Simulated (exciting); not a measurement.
Consider CaClF (Rorisite), space group P4/nmm.

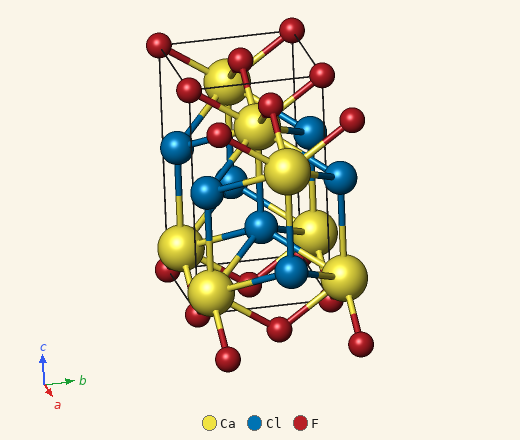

The structure (calcium yellow, chlorine blue, fluorine red). 2×1×1 cells are drawn. Some periodic images of atoms are drawn too.

```
Ca Cl F
1.0
     3.89400    0.00000    0.00000
     0.00000    3.89400    0.00000
     0.00000    0.00000    6.81800
Ca Cl F
2 2 2
Direct
  0.00000 0.50000 0.80380
  0.50000 0.00000 0.19620
  0.00000 0.50000 0.35680
  0.50000 0.00000 0.64320
  0.50000 0.50000 0.00000
  0.00000 0.00000 0.00000
```

Absorber: atom 5, with 4 Ca at 2.36 Å (tetrahedral, site symmetry -4m2). Method: exciting, all-electron LAPW+lo, LDA, exchange and screened direct term (singlet BSE), 4×4×2 shifted k points, 46 conduction bands, |G+q| up to 3 bohr⁻¹, full RPA screening with nempty = 76, Lorentzian half width 0.45 eV.

Q: What does the F K spectrum look like, and is there a bound core exciton?

Bound core exciton? Yes on this mesh: the first bright state (over 5 % of the brightest) lies at -0.81 eV from the Kohn–Sham onset and at -1.08 eV from the lowest bare transition of its own mesh; weaker or dark states reach down to -1.14 eV. Maxima (height): -0.5 eV (1.00), 5.4 eV (0.38), 9.7 eV (0.21) and 12.9 eV (0.22).

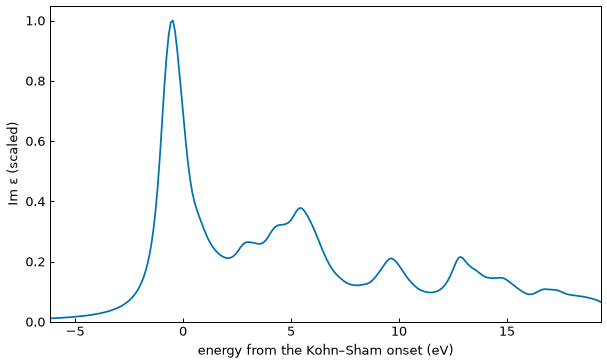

Energy from the Kohn–Sham onset, core level to the lowest empty state found on the meshes used; Im ε in relative units.

A mesh of 32 points doesn't converge binding energies, and fine structure above the first lines is partly noise of the mesh. The kernel cutoff is low for a compact core orbital, so the effect of exchange is a lower bound. The zero comes from the unshifted 4×4×3 ground-state mesh; it is exact only where the band minimum lies on that mesh. The structure is a published determination, not relaxed.

Wall times in the study that this comes from, which may hold more runs than are used here (exciting, LDA, LAPW, CaClF, 6 atoms), all on 2 MPI ranks of Arm Neoverse V1, shared host:

| run | k-mesh | empty bands | runs | wall time |
| --- | --- | --- | --- | --- |
| SCF | 4×4×3 | – | 2 | 75 to 90 s each |
| core-level BSE | 4×4×2 | 46 | 1 | 29 min |

Each time is that of one step. Some steps read the files of earlier runs, which need not all be listed here.

[Banner, clock and machine lines of the logs are left out without a mark of their own.]

[Logs are printed without paths, hosts, clocks, repeated set-up lines and the standing remarks that a program may print on its own settings, such as how far it seeks lower states.]

[Hosts, paths, dates, database ids (printed as entryN), source tags and the programs' standing remarks are cut or masked in the printed files.]
